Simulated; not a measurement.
# C_Si in SiC (F-43m), charge −2, part 2 of 2

How does the lattice of SiC (F-43m) respond to C_Si at charge −2, and which states lie at the filling edge? The model is a cell of 54 host atoms with 1 Si taken out and 1 C put in.

Plane-wave PAW DFT, r2SCAN; relaxation and single points of a defect supercell at fixed charge in a uniform background.

So far. Step 2 (Relaxing the atoms, r2SCAN): Among the atoms that came to bonding distance: C18–C35 1.70 Å (from 1.89); C30–C35 1.70 Å (from 1.89); C34–C35 1.70 Å (from 1.89).

**3. Single point**

Level of this step: plane-wave PAW DFT, r2SCAN; single point of a charged defect supercell on the structure relaxed with r2SCAN.

This run also reports how far each state near the gap is spread.

Contents of qm2.point/input.yaml:

```yaml
crystal:
  checkpoint: "../qm2.relax.run"
  host: checkpoint
total_charge: -2
basis:
  ecutwfc: 500
  xc_grid: 2
hamiltonian:
  xc: r2scan
kpoints:
  mp_grid: { grid: [2, 2, 2], shift: [0.5, 0.5, 0.5] }
scf:
  occupations: { method: fixed }
  max_iter: 60
output:
  forces: true
  eigenvalues: true
  charged_corrections:
    epsilon: 7.01
    static_epsilon: 10.34
    defect_position: [0.333333, 0.666667, 0.666667]
  eigenstates: { localisation: true }
  populations: true
  band_densities: [{ bands: [v1, v1] }, { bands: [c1, c1] }]
  write_density: true
  write_potential: true
  volumetric_format: npy
  elf: true
checkpoint:
  read: "../qm2.relax.run"
  write: "../qm2.point.run"
  compress: false
  write_wavefunctions: false
  write_every: 100000
```

Command:

```sh
$ dft run input.yaml --threads 4 --pin off --max-ram 7536MiB --backend cpu --events-out ev --progress --plain --runs-dir out
```

Numbers of over 12 decimals in the logs are rounded to 6 here.

Log:

```text
[...]
crystal.checkpoint: the structure is that of <dir>, a `relax` run, at its step 5: its result, under r2scan at a charge of -2 e; 54 atoms read, 0 with a starting moment; crystal.structure_sha256 for this input is
[...]
Crystal: 54 atoms, lattice volume = 558.130 Å³
Basis set: ecut = 500 eV, 14163 PW (Γ), exchange–correlation on 144×144×144 points (8 copies of the dense FFT grid, shifted against one another)
Bands: 163, of which v1, the nominal top of the filled ones, is band 109 counted from 1 (108 counted from 0)
Symmetry: 1 space group operations
[...]
k-points: 4 of 8 (time reversal used)
[...]
SCF iter   1: F=—  HF=-23651.372904 eV  |F-HF|=—  |Δ(HF+E_count)|=         —  Δρ=2.43e-6  dr2=2.86e-8  dr2_τ=9.61e-10  ethr=4.15e-11  ⟨swp⟩=3.0  Hψ=1531  notcnv=0
[...]
SCF iter   2: F=-23651.372904 eV  HF=-23651.372904 eV  |F-HF|=5.07e-9  |Δ(HF+E_count)|=   8.67e-9  Δρ=1.52e-6  dr2=1.17e-8  dr2_τ=2.02e-10  ethr=1.31e-11  ⟨swp⟩=7.0  Hψ=3150  notcnv=0
SCF 1 converged in 2 iterations: F = -23651.372904 eV  dr2 = 1.17e-8
[...]
SCF converged after 2 iterations
Free energy (F): -23651.372904 eV
[...]
Internal energy: -23651.372904 eV  (E = F + TS)
E sigma→0 (E₀):  -23651.372904 eV
Fermi energy:    11.945116 eV
[...]
--- Forces (eV/Å), atoms counted from 1 ---
  atom   1  Si    -0.00185329     0.00264485     0.00230543
  atom   2  C     -0.00151919    -0.00140022    -0.00076097
  [... 2 atoms left out ...]
  atom   5  Si    -0.00224818     0.00128127    -0.00021869
  [... 12 atoms left out ...]
  atom  18  C     -0.00364220     0.00194228     0.01002107
  [... 2 atoms left out ...]
  atom  21  Si    -0.00141252     0.00200613    -0.00142381
  [... 1 atom left out ...]
  atom  23  Si    -0.00158876     0.00507611    -0.00356429
  [... 6 atoms left out ...]
  atom  30  C     -0.00031686    -0.00333514    -0.00305722
  atom  31  Si    -0.00405511    -0.00537979     0.00371890
  [... 2 atoms left out ...]
  atom  34  C      0.01198224     0.00296652    -0.00697173
  atom  35  C     -0.00361025     0.01218580    -0.00147479
  atom  36  C      0.00365916    -0.00748041     0.00398013
  [... 16 atoms left out ...]
  atom  53  Si     0.00319433    -0.00414140    -0.00355157
  [... 1 atom left out ...]
  max |Σ_I F_I| component: 5.05e-3 eV/Å
--- Charged-cell corrections in eV (Makov–Payne, q = -2.000 e, ε = 7.010 of the electrons, 10.340 with the ions) ---
[...]
E_corr1          = +1.441202  (monopole, q²α_M/2εL)
  F Makov-Payne    = n/a  (the rows are of the electrons' constant alone; dft place-levels tells what screens the charge)
[...]
--- Band table (eV) ---
[...]
[... further k-points left out ...]
--- Löwdin populations: 54 sites ---
  site symbol       q [e]
     0     Si      2.9355
     1      C      5.0432
  [... 2 atoms left out ...]
     4     Si      2.9697
  [... 12 atoms left out ...]
    17      C      4.7502
  [... 2 atoms left out ...]
    20     Si      2.9696
  [... 1 atom left out ...]
    22     Si      2.9679
  [... 6 atoms left out ...]
    29      C      4.7501
    30     Si      2.9677
  [... 2 atoms left out ...]
    33      C      4.7503
    34      C      3.9239
    35      C      4.7530
  [... 16 atoms left out ...]
    52     Si      2.9677
  [... 1 atom left out ...]
  spilling = 0.011187 (of n_electrons = 218.000000)
--- Band densities, each state counted as filled ---
  window                                       electrons  max residual (eV)  cut levels
  bands: [v1, v1]                               2.000000             1.1e-9           0
  bands: [c1, c1]                               2.000000             1.8e-5           1
```

Wall time 25 s (4 threads of Arm Neoverse V1, shared host); peak memory 2.4 GiB; 99 s of CPU time.

From eigenstates.tsv, first k-point; energies on the run's zero. The participation number counts the atoms that a state is spread over, of 54; bands count from 0.

```tsv
spin	band	energy (eV)	occupation	participation	largest share on	share
both	103	8.492	2.00	40.0	C30	0.04
both	104	8.595	2.00	39.7	C36	0.05
both	105	8.596	2.00	39.7	C36	0.05
both	106	9.136	2.00	40.2	C36	0.04
both	107	9.137	2.00	40.2	C36	0.04
both	108	11.945	2.00	49.2	C35	0.03
both	109	12.041	0.00	49.9	Si51	0.03
both	110	12.041	0.00	49.9	Si21	0.03
both	111	12.283	0.00	36.5	C35	0.08
both	112	12.810	0.00	50.9	Si51	0.03
both	113	12.810	0.00	50.9	Si21	0.03
```

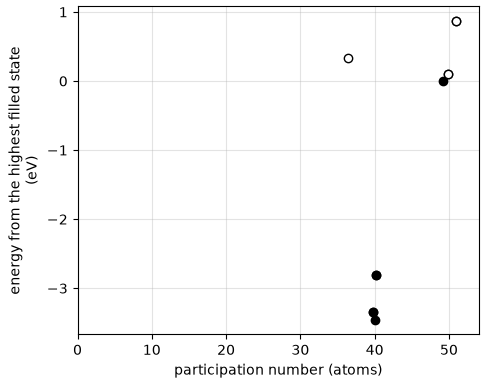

States next to the filling edge at the first k-point: energy against spread. Filled marks are occupied, open marks empty.

Under r2SCAN at the first k-point of a 2×2×2 shifted mesh, the highest filled state is spread over 49 of 54 atoms, and the lowest empty one, 0.10 eV above it, is spread over 50 of 54 atoms.

Löwdin populations of the atoms near the centre, and their excess over far atoms of the same element, which can also hold differences between inequivalent host sites (the log counts sites from 0):

```tsv
atom	distance from the centre (Å)	electrons	excess
C35	0.01	3.924	-1.112
C36	1.69	4.753	-0.283
C34	1.70	4.750	-0.286
C18	1.70	4.750	-0.286
C30	1.71	4.750	-0.286
Si23	3.04	2.968	0.029
Si53	3.04	2.968	0.029
Si21	3.04	2.970	0.031
```

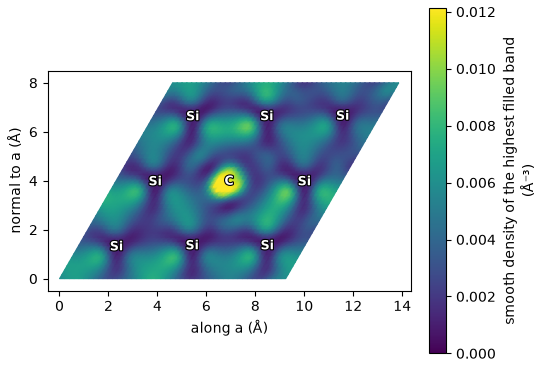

Smooth density of the highest filled band in the ac plane at fractional y = 0.667, through the centre, with atoms of Si and C within 0.45 Å of it.

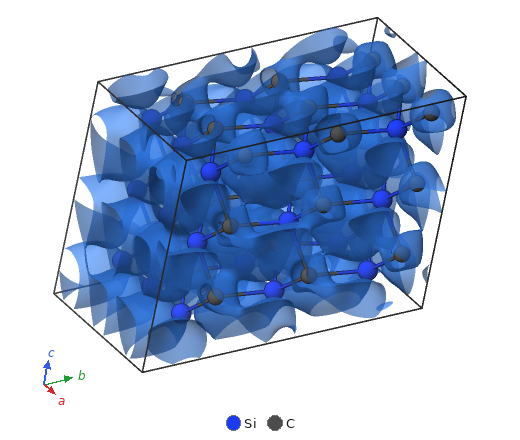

Surface of smooth density of the highest filled band = 0.0036 Å⁻³, which holds about 70 % of the integral of its size.

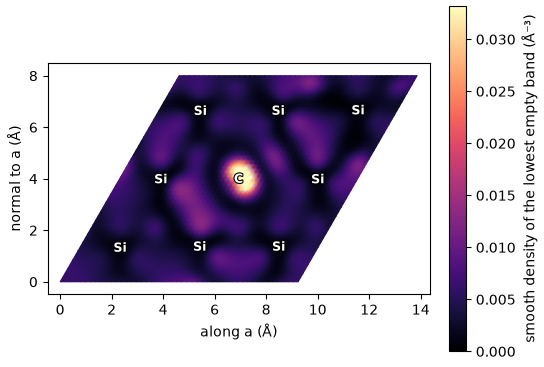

Smooth density of the lowest empty band in the ac plane at fractional y = 0.667, through the centre, with atoms of Si and C within 0.45 Å of it.

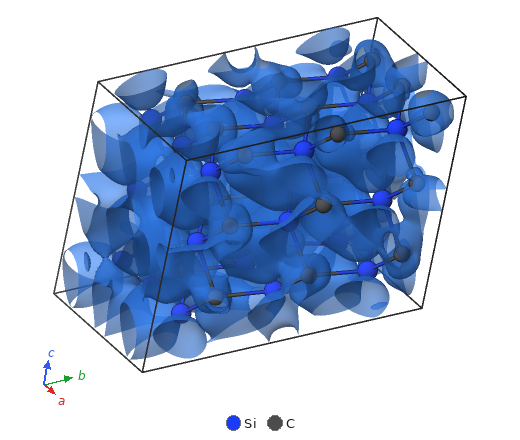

Surface of smooth density of the lowest empty band = 0.0035 Å⁻³, which holds about 70 % of the integral of its size.

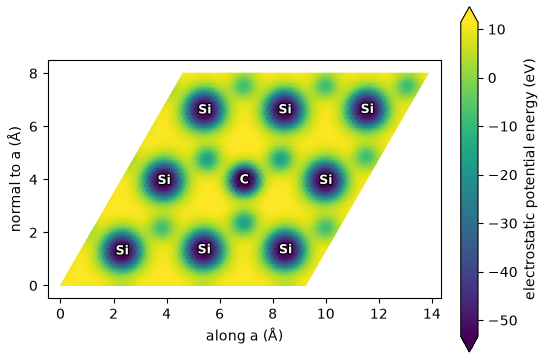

Electrostatic potential energy in the ac plane at fractional y = 0.667, through the centre, with atoms of Si and C within 0.45 Å of it. With pseudopotentials it is smooth inside the atoms' cores, unlike the true potential.

From the caveats of place-levels on the r2SCAN run of this state at a 2×2×2 shifted mesh, each cut to its opening words:

- charge −2: it parts from the run at its places by a charge that spreads by about 3.6 Å along one vector (1.3 Å or more is wide), by its potential at epsilon 7.01, taken [...]
- charge −2: a band-filling correction moves a carrier to the host's band edge, which changes its energy by -1.954 eV
- charge −2: its alignment with the host at atomic sites is doubtful: the mean over the far sites moves by -0.2282 eV from their farther parts to their nearer, more than [...]

**4. Outcome**

| Quantity | Value |
| --- | --- |
| charge | −2 |
| total moment | none, the run has no spin polarisation |
| energy gained in the first finished relaxation of this state as set up | 2.45 eV, from the randomly displaced start |
| largest displacement from the ideal sites | 0.19 Å |
| neighbours of C35 | C 1.70, C 1.70, C 1.70, C 1.70, Si 3.04, Si 3.04, Si 3.04, Si 3.04, Si 3.04, Si 3.04, Si 3.04, Si 3.04, Si 3.04, Si 3.05 Å |
| move of C35 off its site | 0.00 Å |
| highest filled state at the first k-point | spread over 49 of 54 atoms |
| lowest empty state at the first k-point | 0.10 eV above it, spread over 50 of 54 atoms |

At charge −2 the cell relaxes by 2.45 eV from its start (a figure that depends in part on that start) in its first finished relaxation; after the last one (r2SCAN) atoms stand up to 0.19 Å from the ideal sites; at the first k-point the highest filled state is spread over 49 of 54 atoms and the lowest empty one lies 0.10 eV above it. place-levels (r2SCAN) holds charge −2 at 0 μB (lowest) and 2 μB (0.78 eV over the lowest), and puts (−1/−2) at 1.74 eV (with band filling) (no change of the lowest state) above the valence top, with a gap of 1.71 eV. The energy fell by 2.450 eV from the randomly displaced start; against the sites as typed, C30 ends farthest off, by 0.19 Å, once the mean shift is taken out. Against a neutral run at the same places, place-levels reads the difference in charge as wide (3.64 Å where it is widest against the cell, wide from 1.31 Å); the carrier so read can be that of either run. Under r2SCAN at a 2×2×2 shifted mesh, the place-levels run that reads this state adds a band-filling term of -1.95 eV, which it does where it finds carriers beyond a band edge of the host. Limits: r2SCAN makes the gap too small and tends to spread out bound carriers.

[Logs are printed without paths, hosts, clocks, repeated set-up lines and the standing remarks that a program may print on its own settings, such as how far it seeks lower states.]

[Hosts, paths, dates, database ids (printed as entryN), source tags and the programs' standing remarks are cut or masked in the printed files.]

[A defect's name tells the site on which it was built; relaxed atoms can leave that site.]

[For some hosts the program warned that the k-mesh of the response run may be too coarse for force constants and the static dielectric constant; such warnings are not shown here.]
